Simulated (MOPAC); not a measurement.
# PM6-D3H4X run of H2S2 (SMILES SS)

Wanted: a geometry optimisation of H2S2. 

Program for the calculation: MOPAC 23.2.5.

19 further runs of the same task are left out: 19 set aside as unsound or not needed.

**The experiment to reproduce.**

From CRC Handbook of Chemistry and Physics, for the gas at 298.15 K: heat of formation 3.7 kcal/mol.

The results are compared with them further down.

### Step 1. The structure to begin with

H2S2: 4 atoms, total charge 0, spin state singlet. As SMILES, `SS`. All atoms were displaced at random from a relaxed shape. The run starts from this shape.

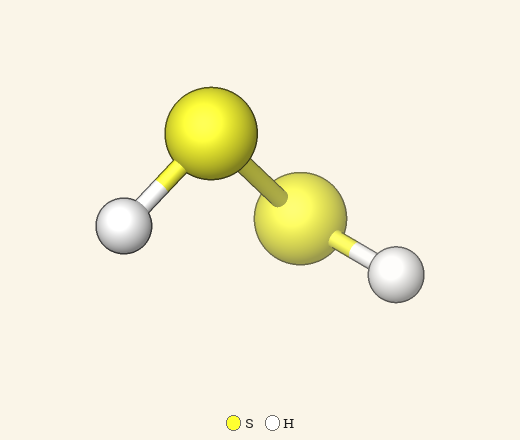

The structure, seen from a chosen angle (sulfur yellow, hydrogen white).

### Step 2. A structure relaxation at PM6-D3H4X

Input file run.mop:

```
PM6-D3H4X DISP GNORM=0.05 CYCLES=300 GRADIENTS BONDS AUX(PRECISION=9) THREADS=1
job H2S2

S      0.755227    -0.803917     0.140353
S      0.031700     1.124970     0.089815
H     -0.227198    -1.359346     0.876231
H     -0.599661     1.030366    -1.105381
```

Launch:

```
$ mopac run.mop
```

run.out:

```text
MOPAC v23.2.5
PM6-D3H4X CALCULATION RESULTS

 *  PM6-D3H4   - CORRECT DISPERSION AND HYDROGEN BOND TERMS USING THE D3H4 METHOD
 *  THREADS=1  - MULTI-THREADING NOT USED
 *  CYCLES=    - DO A MAXIMUM OF 300 STEPS
 *  GNORM      - EXIT WHEN GRADIENT NORM DROPS BELOW 0.050
 *  AUX        - OUTPUT AUXILIARY INFORMATION
 *  GRADIENTS  - ALL GRADIENTS TO BE PRINTED
 *  DISP       - PRINT DISPERSION AND HYDROGEN BOND ENERGIES
 *  BONDS      - FINAL BOND-ORDER MATRIX TO BE PRINTED
PM6-D3H4X DISP GNORM=0.05 CYCLES=300 GRADIENTS BONDS AUX(PRECISION=9) THREADS=1
 job H2S2

   ATOM   CHEMICAL          X               Y               Z
  NUMBER   SYMBOL      (ANGSTROMS)     (ANGSTROMS)     (ANGSTROMS)

     1       S          0.75522700  *  -0.80391700  *   0.14035300  *
     2       S          0.03170000  *   1.12497000  *   0.08981500  *
     3       H         -0.22719800  *  -1.35934600  *   0.87623100  *
     4       H         -0.59966100  *   1.03036600  *  -1.10538100  *

          CARTESIAN COORDINATES

    NO.       ATOM           X           Y           Z

     1         S          0.7552     -0.8039      0.1404
     2         S          0.0317      1.1250      0.0898
     3         H         -0.2272     -1.3593      0.8762
     4         H         -0.5997      1.0304     -1.1054

           Empirical Formula: H2 S2  =     4 atoms

      MOLECULAR POINT GROUP   :   C2

      RHF CALCULATION, NO. OF DOUBLY OCCUPIED LEVELS = 7

          Geometry optimization using EF

          DIAGONAL MATRIX USED AS START HESSIAN

 CYCLE:     1 TIME:   0.008 TIME LEFT:  2.00D  GRAD.:    12.415 HEAT:  2.183904
 CYCLE:     2 TIME:   0.000 TIME LEFT:  2.00D  GRAD.:    12.855 HEAT:  2.085392
 CYCLE:     3 TIME:   0.008 TIME LEFT:  2.00D  GRAD.:    11.539 HEAT:  1.953803
 CYCLE:     4 TIME:   0.000 TIME LEFT:  2.00D  GRAD.:     6.973 HEAT:  1.779207
 CYCLE:     5 TIME:   0.000 TIME LEFT:  2.00D  GRAD.:     2.298 HEAT:  1.691753
 CYCLE:     6 TIME:   0.000 TIME LEFT:  2.00D  GRAD.:     1.158 HEAT:  1.687337
 CYCLE:     7 TIME:   0.000 TIME LEFT:  2.00D  GRAD.:     1.453 HEAT:  1.685180
 CYCLE:     8 TIME:   0.008 TIME LEFT:  2.00D  GRAD.:     2.294 HEAT:  1.678481
 CYCLE:     9 TIME:   0.000 TIME LEFT:  2.00D  GRAD.:     2.276 HEAT:  1.672161
 CYCLE:    10 TIME:   0.000 TIME LEFT:  2.00D  GRAD.:     1.573 HEAT:  1.666524
 CYCLE:    11 TIME:   0.000 TIME LEFT:  2.00D  GRAD.:     1.284 HEAT:  1.664462
 CYCLE:    12 TIME:   0.000 TIME LEFT:  2.00D  GRAD.:     0.922 HEAT:  1.658880
 CYCLE:    13 TIME:   0.000 TIME LEFT:  2.00D  GRAD.:     0.558 HEAT:  1.657034
 CYCLE:    14 TIME:   0.008 TIME LEFT:  2.00D  GRAD.:     0.226 HEAT:  1.655942
 CYCLE:    15 TIME:   0.000 TIME LEFT:  2.00D  GRAD.:     0.066 HEAT:  1.655789
 CYCLE:    16 TIME:   0.000 TIME LEFT:  2.00D  GRAD.:     0.032 HEAT:  1.655767

     GRADIENT =  0.03157 IS LESS THAN CUTOFF =  0.05000

 -------------------------------------------------------------------------------
 PM6-D3H4X DISP GNORM=0.05 CYCLES=300 GRADIENTS BONDS AUX(PRECISION=9) THREADS=1
 job H2S2

     GEOMETRY OPTIMISED USING EIGENVECTOR FOLLOWING (EF).
     SCF FIELD WAS ACHIEVED

                              PM6-D3H4X CALCULATION

          FINAL HEAT OF FORMATION =          1.65577 KCAL/MOL =       6.92773 KJ/MOL

          TOTAL ENERGY            =      -8675.00457 KCAL/MOL = ELECTRONIC ENERGY + CORE-CORE REPULSION
          ENERGY OF ATOMS         =       8676.70226 KCAL/MOL
                              SUM =          1.69769 KCAL/MOL
          DISPERSION ENERGY       =         -0.04314 KCAL/MOL
          H - H CORRECTION ENERGY =          0.00122 KCAL/MOL
                              SUM =          1.65577 KCAL/MOL = FINAL HEAT OF FORMATION

          TOTAL ENERGY            =       -376.18380 EV
          ELECTRONIC ENERGY       =       -742.18221 EV
          CORE-CORE REPULSION     =        365.99840 EV
          COSMO AREA              =         88.41 SQUARE ANGSTROMS
          COSMO VOLUME            =         72.97 CUBIC ANGSTROMS

          GRADIENT NORM           =          0.03157          =       0.01578 PER ATOM
          IONIZATION POTENTIAL    =          9.537630 EV
          HOMO LUMO ENERGIES (EV) =         -9.538 -1.395
          NO. OF FILLED LEVELS    =          7
          MOLECULAR WEIGHT        =         66.1358         POINT GROUP:  C2

          MOLECULAR DIMENSIONS (Angstroms)

            Atom       Atom       Distance
            H     4    H     3     3.19706
            S     1    S     2     1.18731
            S     2    H     4     0.95019

          SCF CALCULATIONS        =         17

          WALL-CLOCK TIME         =      0.031 SECONDS
          COMPUTATION TIME        =      0.035 SECONDS

       FINAL  POINT  AND  DERIVATIVES

   PARAMETER     ATOM    TYPE            VALUE        GRADIENT
      1          1  S    CARTESIAN X     0.760208     -0.009871  KCAL/ANGSTROM
      2          1  S    CARTESIAN Y    -0.806112     -0.013749  KCAL/ANGSTROM
      3          1  S    CARTESIAN Z     0.164951     -0.017626  KCAL/ANGSTROM
      4          2  S    CARTESIAN X     0.042142      0.001044  KCAL/ANGSTROM
      5          2  S    CARTESIAN Y     1.128756      0.003410  KCAL/ANGSTROM
      6          2  S    CARTESIAN Z     0.068231     -0.003032  KCAL/ANGSTROM
      7          3  H    CARTESIAN X    -0.234237      0.006347  KCAL/ANGSTROM
      8          3  H    CARTESIAN Y    -1.435825      0.008815  KCAL/ANGSTROM
      9          3  H    CARTESIAN Z     0.826038      0.014658  KCAL/ANGSTROM
     10          4  H    CARTESIAN X    -0.679610      0.002480  KCAL/ANGSTROM
     11          4  H    CARTESIAN Y     1.097872      0.001524  KCAL/ANGSTROM
     12          4  H    CARTESIAN Z    -1.072184      0.006000  KCAL/ANGSTROM

   ATOM   CHEMICAL          X               Y               Z
  NUMBER   SYMBOL      (ANGSTROMS)     (ANGSTROMS)     (ANGSTROMS)

     1       S          0.76020834  *  -0.80611155  *   0.16495067  *
     2       S          0.04214222  *   1.12875553  *   0.06823087  *
     3       H         -0.23423706  *  -1.43582523  *   0.82603765  *
     4       H         -0.67960962  *   1.09787220  *  -1.07218378  *

                             CARTESIAN COORDINATES

   1    S        0.760208340    -0.806111545     0.164950668
   2    S        0.042142224     1.128755530     0.068230874
   3    H       -0.234237062    -1.435825227     0.826037649
   4    H       -0.679609624     1.097872196    -1.072183784

           Empirical Formula: H2 S2  =     4 atoms

      MOLECULAR POINT GROUP   :   C2

                  EIGENVALUES
 -31.54591 -26.17884 -14.75466 -13.12007 -11.20262  -9.64814  -9.53763  -1.39519
   0.20752   0.29622   1.30362   1.57228   1.62862   1.91152   1.97000   2.03834
   2.04121   2.25510   3.08484   3.38192

              NET ATOMIC CHARGES AND DIPOLE CONTRIBUTIONS

  ATOM NO.   TYPE          CHARGE      No. of ELECS.   s-Pop       p-Pop       d-Pop
    1          S          -0.190126        6.1901     1.93385     4.10914     0.14714
    2          S          -0.190146        6.1901     1.93384     4.10915     0.14715
    3          H           0.190140        0.8099     0.80986
    4          H           0.190132        0.8099     0.80987
 DIPOLE           X         Y         Z       TOTAL
 POINT-CHG.    -1.567    -0.603    -0.438     1.736
 HYBRID         0.281     0.108     0.078     0.311
 SUM           -1.286    -0.495    -0.359     1.425

          ATOMIC ORBITAL ELECTRON POPULATIONS

     Atom    s        px        py        pz      x^2-y^2     xz        z^2       yz        xy
    1  S   1.93385   1.33521   1.01600   1.75793   0.01539   0.03476   0.01164   0.02723   0.05812
    2  S   1.93384   1.66116   1.07419   1.37380   0.02354   0.06945   0.03433   0.00923   0.01060
    3  H   0.80986
    4  H   0.80987

          BONDING CONTRIBUTION OF EACH M.O.

  0.6103  0.5808  1.8939  1.2230  1.2397  0.2692  0.3298 -1.6641 -0.3330 -0.3622
 -0.0283 -0.0548 -0.0611 -0.0019 -0.0042 -0.0430 -0.0457 -0.3633 -1.6066 -1.5787

            (VALENCIES)   BOND ORDERS

     1  S     (2.110)     2  S 1.146     3  H 0.952     4  H 0.012

     2  S     (2.110)     1  S 1.146     4  H 0.952     3  H 0.012

     3  H     (0.964)     1  S 0.952     2  S 0.012

     4  H     (0.964)     2  S 0.952     1  S 0.012

 *                    *
 * JOB ENDED NORMALLY *
 *                    *

 TOTAL JOB TIME:             0.04 SECONDS

 == MOPAC DONE ==
```

Run time: 0.06 s. Hardware: 1 thread of Arm Neoverse V1, shared host.

Step by step:

```csv
step,energy from the first frame kept (eV),largest force (eV/Å)
0,0.0000,0.3334
1,-0.0043,0.4198
2,-0.0100,0.3315
3,-0.0175,0.1973
4,-0.0213,0.0604
5,-0.0215,0.0312
6,-0.0216,0.0407
7,-0.0219,0.0625
8,-0.0222,0.0547
9,-0.0224,0.0458
10,-0.0225,0.0384
11,-0.0228,0.0286
12,-0.0228,0.0166
13,-0.0229,0.0063
14,-0.0229,0.0017
15,-0.0229,0.0011
```

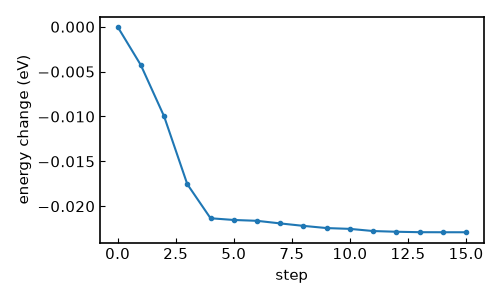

Energy along the run.

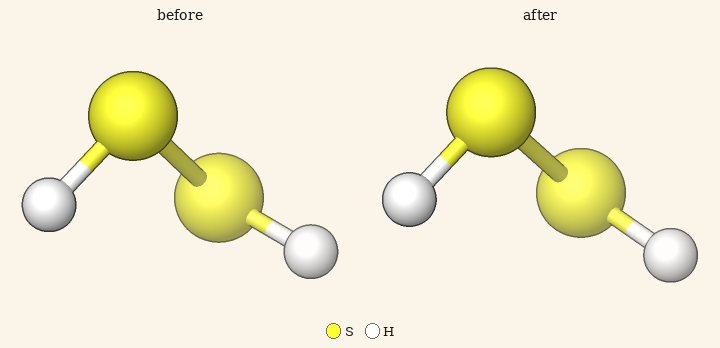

Before and after, at one scale.

After the run. Bond lengths: S1–S2 2.066 Å, S1–H3 1.350 Å, S2–H4 1.350 Å. Angles: S1–S2–H4 101.8°, S2–S1–H3 101.8°.

### Step 3. What came out

Level: PM6-D3H4X.

| quantity | value |
| --- | --- |
| total energy at the end | -13.82450 Eh |
| dipole moment | 1.42 D |
| HOMO energy | -9.54 eV |
| LUMO energy | -1.40 eV |
| HOMO–LUMO gap | 8.14 eV |
| dispersion energy | -0.18 kJ/mol |
| heat of formation | 1.7 kcal/mol |

At the final geometry: Bond lengths: S1–S2 2.066 Å, S1–H3 1.350 Å, S2–H4 1.350 Å. Angles: S1–S2–H4 101.8°, S2–S1–H3 101.8°. The optimisation took 15 steps and changed the energy by -0.023 eV. The measured heat of formation at 298 K is 3.7 kcal/mol (CRC Handbook of Chemistry and Physics); the method is off by -2.0 kcal/mol.
